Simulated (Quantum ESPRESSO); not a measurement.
# Infrared spectrum of LiCl from first principles

LiCl, cubic, space group Fm3̄m (No. 225), with a = 4.965 Å. Zone-centre modes computed with LDA in Quantum ESPRESSO, at the computed lattice constants. Each line is drawn with a width of 6 cm⁻¹, chosen for the plot; the lines are those of transverse modes, and the longitudinal ones of polar modes lie higher.

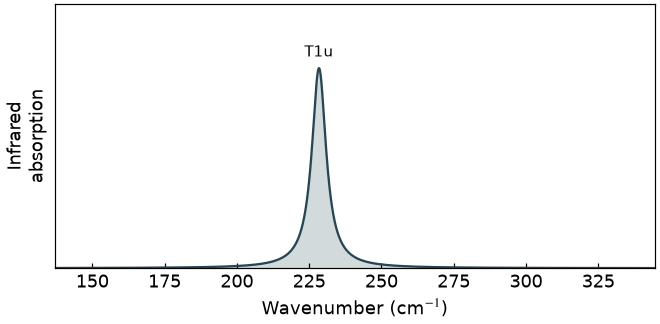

With two atoms in the primitive cell there are 3 optical modes. The two transverse ones lie at 228.4 cm⁻¹; the longitudinal one is lifted by its electric field.

Wall times in the study that this comes from, which may hold more runs than are used here (LDA, LiCl, 2 atoms, k-mesh 6×6×6, cutoff 74 Ry), on shared hosts:

| program | run | hardware | wall time |
| --- | --- | --- | --- |
| Quantum ESPRESSO's pw.x | SCF | 4 MPI ranks of Arm Neoverse V1 | 2.2 s |
| Quantum ESPRESSO's ph.x | phonons by linear response | 4 MPI ranks of Arm Neoverse V1 | 24 s |
| Quantum ESPRESSO's dynmat.x | zone-centre modes, IR and Raman | 1 thread of Arm Neoverse V1 | 0.46 s |

Each time is that of one step. Some steps read the files of earlier runs, which need not all be listed here.

[This study's Quantum ESPRESSO runs used version 7.5.]
